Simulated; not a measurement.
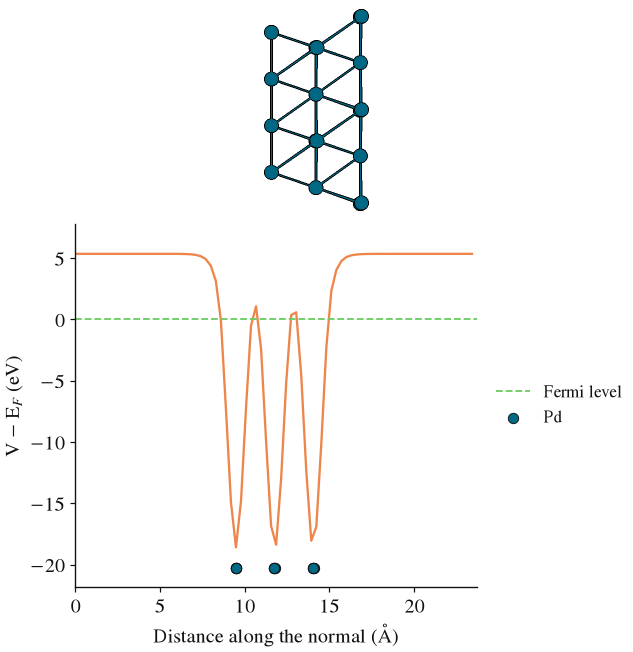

Plane-averaged electrostatic potential energy of an electron across the slab; circles at the bottom mark the heights of the atoms. The structure is drawn too.

Calculation on a (111) slab cut from Pd (Fm-3m), 12 atoms in the cell, the slab at its places in the relaxed adsorbed structure.

Method: DFT PBE+D3(BJ), scalar-relativistic, plane waves, PAW, no spin polarisation, 4×4×1 k mesh, 420 eV cutoff, Gaussian smearing of 0.1 eV.

Q: What is the work function?

A: The work function is 5.35 eV, the same on both faces. The two vacuum levels agree, so the slab has no net dipole along its normal.

Q: How thick are slab and vacuum?

A: The outermost atoms are 4.6 Å apart, which leaves 19.1 Å of vacuum in a cell 23.7 Å high.

The atoms aren't at rest in this cell (largest force 0.7 eV/Å), so the relaxed material can differ.

Cost: the PBE+D3(BJ) single point behind this (12 atoms in its input) took 19 s of wall time on 4 threads of Intel Xeon Platinum 8488C (Sapphire Rapids), with a peak memory of 1.8 GiB. The host was shared with other jobs. The program was a development build.
